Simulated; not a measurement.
# SiC (P6_3mc): C_i (4-fold void), q = −3, part 2 of 2

How does the lattice of SiC (P6_3mc) respond to C_i (4-fold void) at charge −3, and which states lie at the filling edge? The model is a cell of 108 host atoms with 1 C put in.

Plane-wave PAW DFT, r2SCAN; relaxation and single points of a defect supercell at fixed charge in a uniform background.

So far: The structure; Geometry, r2SCAN.

**3. Single point on the relaxed structure**

Level of this step: plane-wave PAW DFT, r2SCAN; single point of a charged defect supercell on the structure relaxed with r2SCAN; PAW set soft_1.

Defect states can disperse in a cell of this size, so the energy is taken again at a 2×2×2 shifted mesh, on the relaxed structure. This run also reports how far each state near the gap is spread, and the spin density at the nuclei.

The sampling is now a 2×2×2 shifted mesh.

Input file qm3_M1.point/input.yaml:

```yaml
crystal:
  checkpoint: "../qm3_M1.relax.run"
  host: checkpoint
total_charge: -3
basis:
  ecutwfc: 500
  xc_grid: 2
hamiltonian:
  xc: r2scan
  pseudopotentials: { kind: paw, paw: { folder: soft_1 } }
kpoints:
  mp_grid: { grid: [2, 2, 2], shift: [0.5, 0.5, 0.5] }
magnetization:
  spin_polarized: true
  initial_magnetization: 1
  spin_locking: { lock_magnetization: hard }
scf:
  occupations: { method: fermi_dirac, width: 0.01 }
  max_iter: 100
output:
  forces: true
  eigenvalues: true
  charged_corrections:
    epsilon: [7.09, 7.09, 7.35]
    static_epsilon: [10.43, 10.43, 10.95]
    defect_position: [0.666667, 0.666667, 0.124613]
  eigenstates: { localisation: true }
  populations: true
  efg: {}
checkpoint:
  read: "../qm3_M1.relax.run"
  write: "../qm3_M1.point.run"
  compress: false
  write_wavefunctions: false
  write_every: 100000
```

On the command line:

```sh
$ dft run input.yaml --threads 4 --pin off --max-ram 15073MiB --backend cpu --events-out ev --progress --plain --runs-dir out
```

Numbers of over 12 decimals in the logs are rounded to 6 here.

The program printed:

```text
[...]
crystal.checkpoint: the structure is that of <dir>, a `relax` run, at its step 16: its result, under r2scan at a charge of -3 e; 109 atoms read, 0 with a starting moment; crystal.structure_sha256 for this input is
[...]
Crystal: 109 atoms, lattice volume = 1116.095 Å³
Basis set: ecut = 500 eV, 28399 PW (Γ), exchange–correlation on 144×144×240 points (8 copies of the dense FFT grid, shifted against one another)
Bands: 329, of which v1, the nominal top of the filled ones, is band 220 counted from 1 (219 counted from 0)
Symmetry: 1 space group operations
[...]
k-points: 4 of 8 (time reversal used)
[...]
Stability of the state it starts from, as read at its close in the collinear treatment: not read, because the mixer in use, unlike msr1, does not test its closes by its own steps (another_mixer); its run was given moments
Starting moments: Σ|m| = 1 μB on 109 of 109 sites; this step starts from the density that it was given
[...]
SCF iter   1: F=—  HF=-48339.050377 eV  |F-HF|=—  |Δ(HF+E_count)|=         —  Δρ=2.14e-3 (↑2.14e-3 ↓1.52e-3)  dr2=2.12e-1  dr2_τ=2.10e-3  dr2_m=6.97e-3  M=1.000 μB ∫|m|=1.146 μB  β_m=1.20  ethr=4.78e-5  ⟨swp⟩=7.5  Hψ=19511  notcnv=0
[...]
spin=Collinear: Kerker preconditioning applied to the charge; magnetization (m = ρ↑ − ρ↓) channel mixes plain (no charge-response kernel on spin).
SCF iter   2: F=—  HF=-48339.057616 eV  |F-HF|=—  |Δ(HF+E_count)|=   7.24e-3  Δρ=1.72e-3 (↑1.72e-3 ↓1.21e-3)  dr2=2.82e-1  dr2_τ=4.33e-4  dr2_m=2.42e-3  M=1.000 μB ∫|m|=1.135 μB  β_m=1.20  ethr=4.78e-5  ⟨swp⟩=2.9  Hψ=5137  notcnv=0  κ⁻¹=1.0e0(r=1)
[...]
SCF iter  14: F=-48339.050884 eV  HF=-48339.050884 eV  |F-HF|=8.37e-10  |Δ(HF+E_count)|=  2.40e-10  Δρ=4.64e-7 (↑4.64e-7 ↓4.14e-7)  dr2=6.11e-9  dr2_τ=2.90e-11  dr2_m=1.27e-10  M=1.000 μB ∫|m|=1.133 μB  ethr=7.58e-12  ⟨swp⟩=3.0  Hψ=5745  notcnv=0
SCF 1 converged in 14 iterations: F = -48339.050884 eV  dr2 = 6.11e-9
[...]
this state was not tested for a lower state beside it, because the mixer in use, unlike msr1, does not test its closes by its own steps (another_mixer; see scf.mixing.algorithm and scf.lower_state_search)
SCF converged after 14 iterations
Magnetization: 1.0000 μB (220.0000 up, 219.0000 down)
Absolute magnetization: 1.1358 μB (∫|ρ↑−ρ↓|, with the PAW one-centre terms)
[...]
Per-site moments (μB) at R_I (Å): [(0.000516909, 0.770929), (0.000730656, 0.777051), (0.00113192, 0.774519), [... 106 left out ...]
Free energy (F): -48339.050884 eV
[...]
Internal energy: -48339.046562 eV  (E = F + TS)
E sigma→0 (E₀):  -48339.048723 eV
Entropy (-TS):   -0.004322 eV (-0.040 meV/atom)
Fermi energy:    11.879648 (↑ 11.881263, ↓ 11.659788) eV
[...]
--- Forces (eV/Å), atoms counted from 1 ---
  atom   1  Si     0.04064776    -0.02086470     0.03755826
  atom   2  Si    -0.01800862    -0.00291611     0.00597331
  [... 49 atoms left out ...]
  atom  52  Si    -0.28960690    -0.05384340    -0.01221864
  [... 5 atoms left out ...]
  atom  58  C      0.01186039     0.13280395    -0.29393348
  [... 1 atom left out ...]
  atom  60  C      0.10627357    -0.12519885     0.10602916
  [... 27 atoms left out ...]
  atom  88  Si     0.14928737     0.05172682     0.01719124
  [... 7 atoms left out ...]
  atom  96  C      0.13944648    -0.08185083    -0.13150170
  [... 3 atoms left out ...]
  atom 100  Si     0.00249798     0.22818470     0.23015054
  [... 1 atom left out ...]
  atom 102  Si    -0.02337849    -0.12372141    -0.13545020
  [... 3 atoms left out ...]
  atom 106  C      0.02954066     0.01533440    -0.14906976
  [... 1 atom left out ...]
  atom 108  C      0.13306916    -0.29111808     0.23191041
  atom 109  C      0.06622667     0.01536332    -0.15139066
  max |Σ_I F_I| component: 3.82e-2 eV/Å
--- PAW observables at the nuclei: V_zz in 10²¹ V/m², potentials from the cell's mean, atoms counted from 1 ---
  [... 102 lines on atoms farther from the defect left out ...]
  atom  52  Si V_zz =    -4.500700   η = 0.2704   by run symmetry: allowed
            electrostatic potential = -1361.988743 V   contact ρ = 12849.674245 e/Å³   contact ρ_s (e/Å³): all electrons +0.034774, valence +0.038967
  [... 10 lines on atoms farther from the defect left out ...]
  atom  58  C  V_zz =    +0.450449   η = 0.6345   by run symmetry: allowed
[...]
atom  60  C  V_zz =    +1.110788   η = 0.9089   by run symmetry: allowed
[...]
atom  88  Si V_zz =    -4.268461   η = 0.2935   by run symmetry: allowed
[...]
atom  96  C  V_zz =    +1.041958   η = 0.9034   by run symmetry: allowed
[...]
atom 100  Si V_zz =    -6.132305   η = 0.5051   by run symmetry: allowed
[...]
atom 102  Si V_zz =    -4.189109   η = 0.5104   by run symmetry: allowed
[...]
atom 106  C  V_zz =    +1.025958   η = 0.9622   by run symmetry: allowed
[...]
atom 108  C  V_zz =    +1.315325   η = 0.5372   by run symmetry: allowed
[...]
atom 109  C  V_zz =    +5.457552   η = 0.1665   by run symmetry: allowed
[...]
F Makov-Payne    = n/a  (the rows are of the electrons' constant alone; dft place-levels tells what screens the charge)
[...]
--- Band table (eV; the first three rows and the last of 8) ---
[...]
[... further k-points left out ...]
--- Löwdin populations: 109 sites ---
  site symbol       q [e]    m [muB]
     0     Si      2.9499     0.0028
     1     Si      2.9488     0.0021
  [... 49 atoms left out ...]
    51     Si      2.9457     0.0032
  [... 5 atoms left out ...]
    57      C      4.9342     0.0749
  [... 1 atom left out ...]
    59      C      4.9969     0.0053
  [... 27 atoms left out ...]
    87     Si      2.9480     0.0024
  [... 7 atoms left out ...]
    95      C      4.9929     0.0072
  [... 3 atoms left out ...]
    99     Si      2.9392     0.0007
  [... 1 atom left out ...]
   101     Si      2.9349     0.0047
  [... 3 atoms left out ...]
   105      C      4.9862     0.0039
  [... 1 atom left out ...]
   107      C      4.8984     0.1199
   108      C      4.9206     0.3548
  spilling = 0.010959 (of n_electrons = 439.000000)
```

Wall time 8.8 min (4 threads of Arm Neoverse V2, shared host); peak memory 9.2 GiB.

Under r2SCAN at a 2×2×2 shifted mesh the largest force component on this structure is 0.29 eV/Å, so it isn't at rest in these settings.

States next to the filling edge at the first k-point, on the run's own zero (eigenstates.tsv). The participation number counts the atoms that a state is spread over, of 109; bands count from 0.

```
spin  band  energy (eV)  occupation  participation  largest share on  share
down   213        9.086        1.00           60.0               C82   0.05
down   214        9.228        1.00           40.6               C60   0.07
down   215        9.357        1.00           36.3              C106   0.07
down   216        9.488        1.00           25.9               C94   0.09
down   217       11.329        1.00            9.2              C109   0.29
down   218       11.411        1.00            9.6              C109   0.28
down   219       12.161        0.00           61.3               Si3   0.03
down   220       12.236        0.00           63.0              Si27   0.03
down   221       12.576        0.00           30.2              C109   0.14
down   222       12.810        0.00           95.0               Si4   0.02
down   223       12.993        0.00           48.3              C109   0.09
  up   214        9.200        1.00           39.4              C103   0.08
  up   215        9.261        1.00           29.9               C22   0.07
  up   216        9.409        1.00           32.5               C94   0.11
  up   217       11.217        1.00            9.3              C109   0.28
  up   218       11.303        1.00            9.4              C109   0.28
  up   219       11.879        0.56            9.5              C109   0.27
  up   220       12.155        0.00           65.9               Si3   0.03
  up   221       12.225        0.00           61.4              Si27   0.03
  up   222       12.773        0.00           73.3               Si4   0.03
  up   223       12.862        0.00           98.6              Si63   0.02
  up   224       13.030        0.00           84.1              Si76   0.02
```

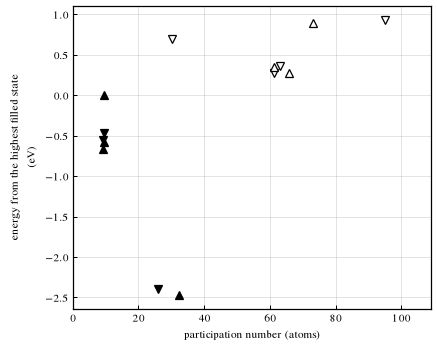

States next to the filling edge at the first k-point: energy against spread. Filled marks are occupied, open marks empty; triangles up and down are the spins.

Valence electrons by atom (Löwdin), nearest atoms first, with the excess over far atoms of the same element, which can also hold differences between inequivalent host sites (the log counts sites from 0):

```
 atom  distance from the centre (Å)  electrons  excess
 C109                          0.09      4.921  -0.072
 Si52                          1.78      2.946  -0.015
 Si88                          1.78      2.948  -0.013
Si102                          1.82      2.935  -0.026
Si100                          1.85      2.939  -0.022
  C58                          2.25      4.934  -0.058
 C108                          2.26      4.898  -0.094
  C96                          2.39      4.993   0.000
```

The largest moments in the atoms' spheres: C109 0.22, C108 0.07, C58 0.05, Si102 0.01, Si52 0.01, Si88 0.01 μB.

Contact couplings A = (2/3) μ0 ge μB gN μN ρs / (2S h), for each element's most abundant magnetic isotope:

```
atom  isotope  distance from the centre (Å)  contact spin density (e/Å³)  A (MHz)
C108      13C                          2.26                        0.808    134.6
 C58      13C                          2.25                        0.555     92.4
C109      13C                          0.09                        0.329     54.7
C103      13C                          3.79                       0.0785     13.1
 C22      13C                          3.75                       0.0614     10.2
 C82      13C                          3.78                       0.0590      9.8
 C79      13C                          4.87                       0.0580      9.7
  C7      13C                          4.88                       0.0557      9.3
 C36      13C                          3.75                       0.0493      8.2
Si61     29Si                          5.66                       0.0585     -7.7
```

From the caveats of place-levels on the r2SCAN run of this state at a 2×2×2 shifted mesh, each cut to its opening words:

- charge −3 (1 μB): it parts from the run at its places by a charge that spreads by about 1.7 Å along one vector (1.4 Å or more is wide), by its potential at epsilon [7.09, 7.09, [...]
- charge −3 (1 μB): a band-filling correction moves a carrier to the host's band edge, which changes its energy by -0.609 eV
- charge −3 (1 μB): its sublattices stand up to 0.0291 Å off the host's, which by the two runs' forces adds about +0.02 eV to its energy against the host's, and moves the band [...]
- charge −3 (1 μB): flagged: stability check not made

**4. Outcome**

```json
{
  "charge": "−3",
  "total moment": "1.00 μB, locked in the input",
  "energy gained in the first finished relaxation of this state as set up": "5.28 eV, from the start as set up",
  "largest displacement from the places given at the start": "0.24 Å",
  "neighbours of C109": "Si 1.78, Si 1.80, Si 1.82, Si 1.83, C 2.18, C 2.33 Å",
  "states at the filling edge": "filled in part"
}
```

What this shows: At charge −3 the cell relaxes by 5.28 eV from its start (a figure that depends in part on that start) in its first finished relaxation; after the last one (r2SCAN) atoms stand up to 0.24 Å from the places given at the start. place-levels (r2SCAN) holds charge −3 at 1 μB, and puts (−2/−3) at 3.50 eV (with band filling) (no change of the lowest state) above the valence top, with a gap of 2.37 eV. The energy fell by 5.282 eV from the randomly displaced start; against the sites as typed, C106 ends farthest off, by 0.24 Å, once the mean shift is taken out. Against a neutral run at the same places, place-levels reads the difference in charge as wide (1.72 Å where it is widest against the cell, wide from 1.39 Å); the carrier so read can be that of either run. Under r2SCAN at a 2×2×2 shifted mesh, some levels at the filling edge are filled in part, under a smearing of 0.01 eV. Under r2SCAN at a 2×2×2 shifted mesh, the place-levels run that reads this state adds a band-filling term of -0.61 eV, which it does where it finds carriers beyond a band edge of the host. Keep in mind: r2SCAN makes the gap too small and tends to spread out bound carriers; force components of up to 0.29 eV/Å remain in a run at the final settings.

[Logs are printed without paths, hosts, clocks, repeated set-up lines and the standing remarks that a program may print on its own settings, such as how far it seeks lower states.]

[Hosts, paths, dates, database ids (printed as entryN), source tags and the programs' standing remarks are cut or masked in the printed files.]

[A defect's name tells the site on which it was built; relaxed atoms can leave that site.]

[For some hosts the program warned that the k-mesh of the response run may be too coarse for force constants and the static dielectric constant; such warnings are not shown here.]
